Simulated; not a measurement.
## Single-point calculation, with input and output: BaHg

- system: BaHg (2 atoms in the cell)
- method: DFT PBE, scalar-relativistic, plane waves, PAW, no spin polarisation

The structure derives from a Materials Project entry. Figures and captions count atoms from 1; the log counts them from 0 in places.

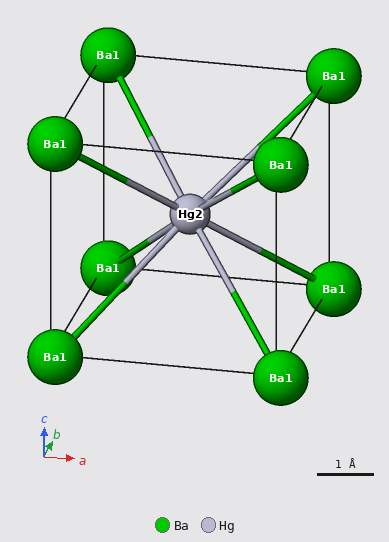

**Figure 1.** The structure as given in the input (ball-and-stick view of the cell of the calculation, seen at an oblique angle; atoms are numbered from 1 in the order of the input). Near neighbours in the crystal (not all of them lie inside the picture): Ba has 8 Hg at 3.49 to 3.75 Å; Hg has 8 Ba at 3.49 to 3.75 Å.

**Input**
```yaml
crystal:
  lattice:
    - [4.17876004, 0.0, 0.0]
    - [0.0, 4.17876004, 0.0]
    - [0.0, 0.0, 4.17876004]
  atoms:
    - { symbol: Ba, position: [0.0254844912, -0.0252165447, 0.0017821788] }
    - { symbol: Hg, position: [0.5, 0.5, 0.5] }
basis:
  ecutwfc: 420
  fft_grid_basis: typed
kpoints:
  mp_grid: { grid: [8, 8, 8] }
hamiltonian:
  xc: pbe
  pseudopotentials: { kind: paw }
scf:
  occupations: { method: gaussian, width: 0.05 }
output:
  forces: true
  stress: true
  eigenvalues: true
  bader: true
  write_density: true
  volumetric_format: npy
```

Command:
```bash
dft run input.yaml --threads 1 --pin off --max-ram 2560MiB --backend cpu --events-out ev --progress --plain --runs-dir out
```

**Log**
```
Engine: dft, aarch64-unknown-linux-gnu
Pseudopotentials: kind: paw
Pseudopotential: Ba, paw, valence charge 10, recommended cutoff 420 eV (normal), Ba.paw
Pseudopotential: Hg, paw, valence charge 20, recommended cutoff 420 eV (normal), Hg.paw
Functional definition: PBE
  parameter kappa = 0.804
  parameter beta = 0.06672455060314922
  exchange = pbe_x(kappa = kappa, mu = beta*pi^2/3)
  correlation = pbe_c(beta = beta)
Crystal: 2 atoms, lattice volume = 72.970 Å³
Basis set: ecut = 420 eV, 1365 PW (Γ), exchange–correlation on 60×60×60 points (8 copies of the dense FFT grid, shifted against one another)
Bands: 19, of which v1, the nominal top of the filled ones, is band 15 counted from 1 (14 counted from 0)
Symmetry: 1 space group operations
Space group: P1 (ITA 1), of the structure as read, at distance tolerance 4.2e-5 Å
k-points: 260 of 512 (time reversal used)
Non-local potential: Ba, projectors of the file, l = 0: 3, l = 1: 2, l = 2: 2, l = 3: 2
Non-local potential: Hg, projectors of the file, l = 0: 3, l = 1: 2, l = 2: 2, l = 3: 1
PAW form: soft (Blöchl's): semilocal exchange-correlation on the pseudo side does not see the compensation charge
PAW one-centre angular grid: Ba, 194 points (default); XC on 64 Gauss nodes
PAW one-centre angular grid: Hg, 590 points (default); XC on 64 Gauss nodes
Initial density: superposition of atomic densities (neutral atoms: chi_scale 0, normalization atom), corrected by the library's trained network
Initial wavefunctions: pseudopotential atomic-orbital guess
Functional: x = pbe(κ = 0.804, μ = 0.2195149727645171), c = pbe(β = 0.06672455060314922)
SCF iter   1: F=—  HF=-19764.055234 eV  |F-HF|=—  |Δ(HF+E_count)|=         —  Δρ=1.47e-3  dr2=3.75e-3  ethr=1.77e-3  ⟨swp⟩=7.9  Hψ=29855  notcnv=0
preconditioner: auto → Resta (q_TF=auto, 2.353 Å⁻¹)  ε∞=4.6  [insulator: Δε(μ)=0.090 eV  Ē_g=10.283 eV  σ=0.050 eV  W_gap=0.68  n_scr=18 (ndim 8)  ℏωp=19.4 eV  f_vac=0.000  D(μ)=1.37/eV (n_scr^D=6)  ε∞_Penn≈4.6]
SCF iter   2: F=—  HF=-19764.054166 eV  |F-HF|=—  |Δ(HF+E_count)|=   1.07e-3  Δρ=7.54e-4  dr2=8.51e-4  ethr=1.25e-5  ⟨swp⟩=3.0  Hψ=11356  notcnv=0
SCF iter   3: F=—  HF=-19764.054072 eV  |F-HF|=—  |Δ(HF+E_count)|=   9.50e-5  Δρ=2.93e-4  dr2=1.30e-4  ethr=2.84e-6  ⟨swp⟩=2.0  Hψ=7293  notcnv=0
SCF iter   4: F=—  HF=-19764.054058 eV  |F-HF|=—  |Δ(HF+E_count)|=   1.33e-5  Δρ=5.78e-5  dr2=2.86e-6  ethr=4.35e-7  ⟨swp⟩=2.4  Hψ=8575  notcnv=0
SCF iter   5: F=—  HF=-19764.054062 eV  |F-HF|=—  |Δ(HF+E_count)|=   3.46e-6  Δρ=1.62e-5  dr2=1.20e-7  ethr=9.52e-9  ⟨swp⟩=2.1  Hψ=8544  notcnv=0
SCF iter   6: F=-19764.054062 eV  HF=-19764.054062 eV  |F-HF|=2.70e-9  |Δ(HF+E_count)|=   5.17e-8  Δρ=2.02e-6  dr2=2.91e-9  ethr=3.33e-10  ⟨swp⟩=8.0  Hψ=26493  notcnv=0
SCF 1 converged in 6 iterations: F = -19764.054062 eV  dr2 = 2.91e-9
  greatest PAW one-centre occupation: 1.000 electrons in one spin orbital (limit 2), on the Hg atom at site 1 (counted from 0), in its partial waves of l = 0
```

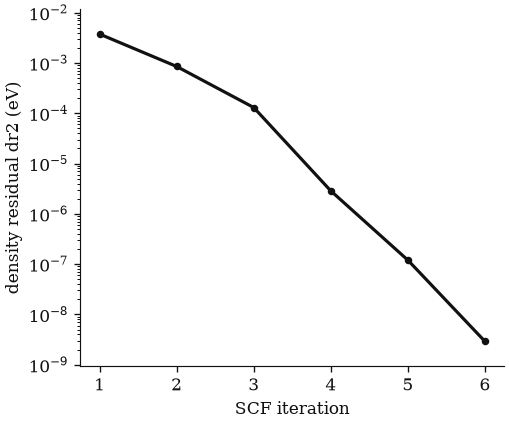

**Figure 2.** Convergence of the self-consistent field: density residual dr2 against the SCF iteration. The residual falls at every step.

```
SCF converged after 6 iterations
Free energy (F): -19764.054062 eV
Harris-Foulkes:  -19764.054062 eV  (|F-HF|=2.70e-9)
Internal energy: -19764.052358 eV  (E = F + TS)
E sigma→0 (E₀):  -19764.053210 eV
Entropy (-TS):   -0.001703 eV (-0.852 meV/atom)
Fermi energy:    10.153640 eV
--- Per-component energies (eV) ---
  E_band       = -527.102124
  E_kinetic    = 772.686550
  E_local      = -3669.523463  (includes V_loc(G=0)·N_el)
  E_nonlocal   = 127.902688
  E_hartree    = 1558.973063
  E_xc         = -389.041119
  E_vxc        = -398.620621  (∫ρ·V_xc dr)
  E_paw        = -15169.961884  (= ΣΔE_a)
  E_vpaw       = -477.495629  (= ΣTr[D̂ρ^β])
  E_aug_tail   = 0.000922  (compensation charges beyond the density's cutoff)
  E_ewald      = -2995.089116
  E_smearing   = -0.001703  (= −TS)
  E_closure    = 0.000000  (closes the sum)
  Σ components = -19764.054062   (vs F -19764.054062, Δ=0.00e0)
--- Forces (eV/Å), atoms counted from 1 ---
  atom   1  Ba    -0.14824078     0.14674396    -0.01057605
  atom   2  Hg     0.14820731    -0.14671141     0.01057310
  max |Σ_I F_I| component: 3.35e-5 eV/Å
--- Stress (GPa, compression-positive) ---
        0.573586      -0.150368       0.010859
       -0.150368       0.574409      -0.010750
        0.010859      -0.010750       0.614741
  P = ⅓ Tr σ = 0.5876 GPa (5.876 kbar)
--- Band table (eV; the first three rows and the last of 260) ---
  k-point 0: bands = ["-105.0588", "-53.4820", "-53.4811", "-53.4789", "-18.2805", "-3.3075", "-3.3050", "-3.3021", "2.9250", "2.9293", "3.1386", "3.1456", "3.1462", "4.0461", "10.9554", "10.9827", "13.7704", "13.7911", "13.8402"]
  k-point 1: bands = ["-105.0588", "-53.4820", "-53.4811", "-53.4789", "-18.2755", "-3.3917", "-3.3024", "-3.2970", "2.9353", "2.9642", "3.1363", "3.1446", "3.1506", "4.2350", "10.9036", "10.9787", "13.1481", "13.2465", "13.2625"]
  k-point 2: bands = ["-105.0588", "-53.4820", "-53.4813", "-53.4789", "-18.2635", "-3.5903", "-3.2904", "-3.2847", "2.9501", "3.0575", "3.1360", "3.1421", "3.1567", "4.7502", "10.0815", "11.0403", "12.4597", "12.4965", "13.2988"]
  k-point 259: bands = ["-105.0588", "-53.4823", "-53.4814", "-53.4792", "-18.1840", "-3.6794", "-3.6779", "-3.6741", "3.1259", "3.1270", "3.1277", "3.3293", "3.3304", "7.0972", "8.9735", "8.9826", "9.0287", "15.6029", "15.6182"]
--- Bader charges: 2 sites ---
  site symbol  charge [e]  shift [e]
     0     Ba      1.0695     0.0000
     1     Hg     -1.0695     0.0000
  estimated error of the sums over rays = 2.3e-4 e
```

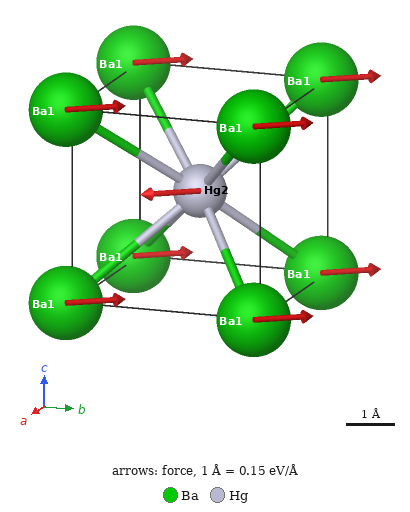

**Figure 3.** Forces on the atoms as red arrows (ball-and-stick view of the cell of the calculation, seen slightly off an axis; atoms are numbered from 1 in the order of the input). The largest act on Ba1 (0.21 eV/Å); Hg2 (0.21 eV/Å). The geometry is not a stationary point of this energy.

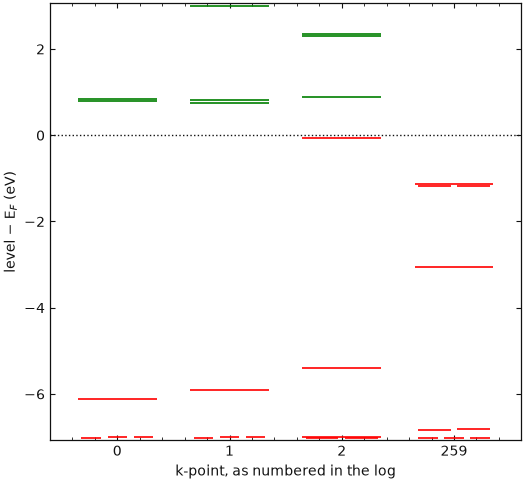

**Figure 4.** Kohn–Sham levels near the Fermi level (dotted) at the few k-points that the log prints; levels within 0.02 eV of each other stand side by side. The system is metallic on the full mesh.

**Key numbers**

```csv
quantity,value
outcome,converged
space group (tolerance 0.01 Å),Cm (8)
electrons treated,30
free energy,−19764.0541 eV
Fermi energy,10.154 eV
gap on the k-point mesh,none (metallic)
pressure,0.59 GPa
largest force (length of the vector),0.209 eV/Å
hardware,"1 thread of Arm Neoverse N1, 98 GiB of memory available, shared host"
wall time,74 s
peak memory,0.59 GiB
```

Spin–orbit coupling is left out, which matters for Hg.
